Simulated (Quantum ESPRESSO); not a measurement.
**Li2O (Fm-3m): a worked LO-TO splitting**

Aim: work out the LO frequency and the static dielectric constant of Li2O (Fm-3m) from one linear-response run, then check them.

Program: Quantum ESPRESSO 7.5. Level of theory: DFT LDA, scalar-relativistic, plane waves, PseudoDojo norm-conserving pseudopotentials. Results are calculated unless marked as measured.

### Step 1. The relaxed structure

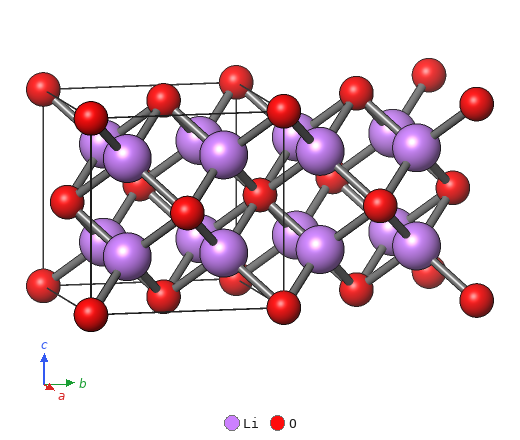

Start, viewed slightly off an axis; lithium purple, oxygen red. 1×2×1 cells are drawn. This picture shows the conventional cell, with its axes. Some periodic images of atoms are drawn too.

Coordinates:

```
CELL_PARAMETERS angstrom
-2.24550 0.00000 2.24550
0.00000 2.24550 2.24550
-2.24550 2.24550 0.00000
ATOMIC_POSITIONS crystal
Li 0.75000 0.75000 0.75000
Li 0.25000 0.25000 0.25000
O 0.00000 0.00000 0.00000
```

This is the cell after its relaxation at this level of theory, not the database cell from which that began.

### Step 2. What the response run gave

A linear-response run on the relaxed cell, with the response to an electric field; only its zone-centre results are used. Cutoff 84 Ry, k mesh 12×12×12.

The program printed:

```text
[banners, grids, parts of the stress and lines that vanish by symmetry left out]
Program PHONON v.7.5
     Reading xml data from directory:

[...]
Exchange-correlation= PW
                           (   1   4   0   0   0   0   0)
[...]
kinetic-energy cut-off    =      84.0000  Ry
     charge density cut-off    =     336.0000  Ry
     convergence threshold     =      1.0E-18
[...]
Exchange-correlation= PW
                           (   1   4   0   0   0   0   0)
[...]
q = (   0.0000000   0.0000000   0.0000000 )
     49 Sym.Ops. (with q -> -q+G )
     G cutoff =  306.5009  (  16049 G-vectors)     FFT grid: ( 36, 36, 36)
     number of k points=    72
[...]
Mode symmetry, O_h (m-3m)  point group:
[...]
Dielectric constant
[...]
End of electric fields calculation
          Dielectric constant in cartesian axis
          (       2.897449219      -0.000000000      -0.000000000 )
          (      -0.000000000       2.897449219       0.000000000 )
          (      -0.000000000       0.000000000       2.897449219 )
          Effective charges (d Force / dE) in cartesian axis without acoustic sum rule applied (asr)
           atom    1  Li    Mean Z*:        0.88896
      Ex  (        0.88896       -0.00000       -0.00000 )
      Ey  (       -0.00000        0.88896        0.00000 )
      Ez  (       -0.00000        0.00000        0.88896 )
           atom    2  Li    Mean Z*:        0.88896
      Ex  (        0.88896       -0.00000       -0.00000 )
      Ey  (       -0.00000        0.88896        0.00000 )
      Ez  (       -0.00000        0.00000        0.88896 )
           atom    3  O     Mean Z*:       -1.77785
      Ex  (       -1.77785       -0.00000       -0.00000 )
      Ey  (       -0.00000       -1.77785        0.00000 )
      Ez  (       -0.00000        0.00000       -1.77785 )
          Effective charges Sum: Mean:        0.00007
[...]
Effective charges (d Force / dE) in cartesian axis with asr applied:
           atom    1  Li    Mean Z*:        0.88894
[...]
atom    2  Li    Mean Z*:        0.88894
[...]
atom    3  O     Mean Z*:       -1.77788
[...]
Representation #   1 modes #   1   2   3
[...]
End of self-consistent calculation
     Convergence has been achieved
     Representation #   2 modes #   4   5   6
[...]
End of self-consistent calculation
     Convergence has been achieved
     Representation #   3 modes #   7   8   9
[...]
End of self-consistent calculation
     Convergence has been achieved
[...]
Dielectric constant in cartesian axis
          (       2.897449219      -0.000000000      -0.000000000 )
          (      -0.000000000       2.897449219       0.000000000 )
          (      -0.000000000       0.000000000       2.897449219 )
          Effective charges (d Force / dE) in cartesian axis without acoustic sum rule applied (asr)
           atom    1  Li    Mean Z*:        0.88896
      Ex  (        0.88896       -0.00000       -0.00000 )
      Ey  (       -0.00000        0.88896        0.00000 )
      Ez  (       -0.00000        0.00000        0.88896 )
           atom    2  Li    Mean Z*:        0.88896
      Ex  (        0.88896       -0.00000       -0.00000 )
      Ey  (       -0.00000        0.88896        0.00000 )
      Ez  (       -0.00000        0.00000        0.88896 )
           atom    3  O     Mean Z*:       -1.77785
      Ex  (       -1.77785       -0.00000       -0.00000 )
      Ey  (       -0.00000       -1.77785        0.00000 )
      Ez  (       -0.00000        0.00000       -1.77785 )
          Effective charges Sum: Mean:        0.00007
[...]
Effective charges (d Force / dE) in cartesian axis with asr applied:
           atom    1  Li    Mean Z*:        0.88894
[...]
atom    2  Li    Mean Z*:        0.88894
[...]
atom    3  O     Mean Z*:       -1.77788
[...]
q = (    0.000000000   0.000000000   0.000000000 )
[...]
freq (    1) =       0.074879 [THz] =       2.497679 [cm-1]
     freq (    2) =       0.074879 [THz] =       2.497679 [cm-1]
     freq (    3) =       0.074879 [THz] =       2.497679 [cm-1]
     freq (    4) =      14.423261 [THz] =     481.108212 [cm-1]
     freq (    5) =      14.423261 [THz] =     481.108212 [cm-1]
     freq (    6) =      14.423261 [THz] =     481.108212 [cm-1]
     freq (    7) =      16.873934 [THz] =     562.853848 [cm-1]
     freq (    8) =      16.873934 [THz] =     562.853848 [cm-1]
     freq (    9) =      16.873934 [THz] =     562.853848 [cm-1]
[...]
Mode symmetry, O_h (m-3m)  point group:
     freq (   1-   3) =          2.5  [cm-1]   --> T_1u G_15  G_4- I
     freq (   4-   6) =        481.1  [cm-1]   --> T_1u G_15  G_4- I
     freq (   7-   9) =        562.9  [cm-1]   --> T_2g G_25' G_5+ R

   JOB DONE.
```

```tsv
quantity	value
cell volume Ω (Å³)	22.645
mass of Li (u)	6.940
mass of O (u)	15.999
Born charge of Li, raw (e)	0.889
Born charge of O, raw (e)	-1.778
ε∞	2.897
ω(TO) after the sum rule (cm⁻¹)	481.1
```

### Step 3. The calculation

The charges must sum to zero over the cell; taking off their mean, 0.000 e, leaves Z* = -1.778 e on O. In the polar mode O moves against the two Li, so the reduced mass is μ = 16.00 × 13.88 / 29.88 = 7.432 u.

A longitudinal wave builds up a field that adds to the restoring force: ω(LO)² = ω(TO)² + 4π Z*² / (μ Ω ε∞), in Hartree atomic units. With μ = 13548 electron masses and Ω = 152.81 bohr³ the second term is 6.6216e-06 Ha², or 318955 cm⁻² (1 Ha = 219474.6 cm⁻¹).

So ω(LO) = √(231457 + 318955) = 741.9 cm⁻¹, and by the Lyddane-Sachs-Teller relation ε₀ = ε∞ (ω(LO)/ω(TO))² = 6.89.

### Step 4. Check against the program

The analysis program adds the same non-analytic term to the full matrix, here for q along (1 0 0).

The program printed:

```text
[banners, grids, parts of the stress and lines that vanish by symmetry left out]
[banner, memory and clock lines left out]
Program DYNMAT v.7.5

     Reading Dynamical Matrix from file g.dyn
     ...Force constants read
     ...epsilon and Z* read

     Polarizability (A^3 units)
     multiply by 0.612564 for Clausius-Mossotti correction
         3.419220   -0.000000   -0.000000
        -0.000000    3.419220    0.000000
        -0.000000    0.000000    3.419220

     IR activities are in (D/A)^2/amu units

# mode   [cm-1]    [THz]      IR
    1     -0.00   -0.0000    0.0000
    2     -0.00   -0.0000    0.0000
[...]
8    562.84   16.8736    0.0000
    9    741.90   22.2415    9.8119

[end of the log left out, with the tail of the file of modes that dynmat.x writes under the same name]
```

ε₀ comes from the program's run without a direction of q.

```tsv
quantity	by hand	program
ω(LO) (cm⁻¹)	741.9	741.9
ε₀	6.89	6.89
```

### Step 5. What came out

```yaml
to_mode: 481.1 cm⁻¹
lo_mode: 741.9 cm⁻¹
static_dielectric_constant: 6.890
```

What this shows: The LO mode of Li2O (Fm-3m) lies at 742 cm⁻¹, 261 cm⁻¹ above the TO mode; the formula meets the program within 0.1 cm⁻¹, as it must for a cubic crystal with one polar mode. ω(LO)² − ω(TO)² goes with Z*²/ε∞: an error of 5 % in ε∞ would move the LO mode by 10.3 cm⁻¹, and semilocal functionals tend to overestimate ε∞. These are harmonic values at zero temperature, at the volume of this functional, for the structure held cubic; stability elsewhere in the zone is no part of this calculation.

Wall times in the study that this comes from, which may hold more runs than are used here (LDA, Li2O, 3 atoms, k-mesh 12×12×12, cutoff 84 Ry), on shared hosts:

| program | run | hardware | runs | wall time |
| --- | --- | --- | --- | --- |
| Quantum ESPRESSO's pw.x | SCF | 4 MPI ranks of Intel Xeon at 2.70GHz | 1 | 6.7 s |
| Quantum ESPRESSO's ph.x | phonons by linear response | 4 MPI ranks of Intel Xeon at 2.70GHz | 1 | 82 s |
| Quantum ESPRESSO's dynmat.x | zone-centre modes, IR and Raman | 1 thread of Intel Xeon at 2.70GHz | 2 | 0.63 to 0.64 s each |

Each time is that of one step. Some steps read the files of earlier runs, which need not all be listed here.

[Host names and launcher messages were left out of these logs when they were recorded.]

[Logs are printed without paths, hosts, clocks, repeated set-up lines and the standing remarks that a program may print on its own settings, such as how far it seeks lower states.]

[Hosts, paths, dates, database ids (printed as entryN), source tags and the programs' standing remarks are cut or masked in the printed files.]
